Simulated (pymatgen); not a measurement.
# Diffraction lines of BaPbO₃

BaPbO₃ (space group Imma, No. 74), a = 6.007 Å, b = 8.476 Å and c = 6.063 Å. The X-ray powder pattern was calculated from the crystal structure from 10° to 60° for Cu Kα₁ radiation (1.5406 Å) (kinematic theory, neutral, spherical atoms, the atoms at rest). Only the 25 strongest lines are included.

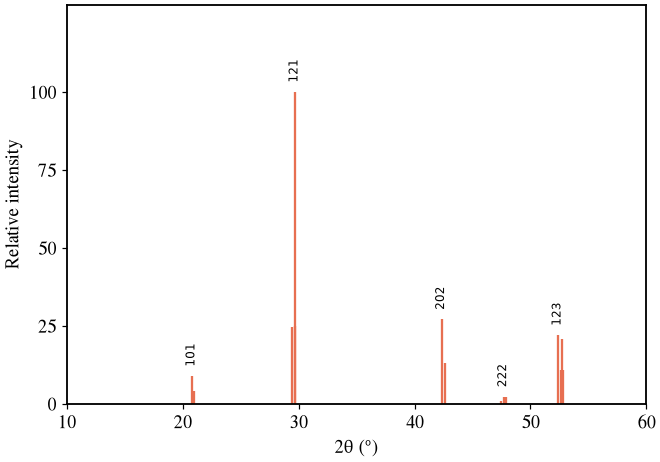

(121) dominates at 2θ = 29.68° (d = 3.007 Å). The next strongest, (202) at 42.33°, reaches 27 % of it. (121) and (200) lie only 0.04° apart near 29.7°, so a laboratory diffractometer would show them as one peak. For every line h + k + l is even: the cell is body-centred, and the other reflections cancel. Beyond 40° no line exceeds 28 %; atomic scattering factors for X-rays fall with angle.

The nine strongest lines:

| 2θ (°) | d (Å) | hkl | planes | relative intensity |
| --- | --- | --- | --- | --- |
| 29.44 | 3.031 | 002 | 2 | 25 |
| 29.68 | 3.007 | 121 | 8 | 100 |
| 29.72 | 3.003 | 200 | 2 | 25 |
| 42.33 | 2.134 | 202 | 4 | 27 |
| 42.63 | 2.119 | 040 | 2 | 13 |
| 52.37 | 1.746 | 123 | 8 | 22 |
| 52.66 | 1.737 | 042 | 4 | 11 |
| 52.72 | 1.735 | 321 | 8 | 21 |
| 52.83 | 1.732 | 240 | 4 | 11 |

Run time: 2.2 s on 1 thread of Arm Neoverse N1, shared host (pymatgen, X-ray powder pattern, BaPbO3).
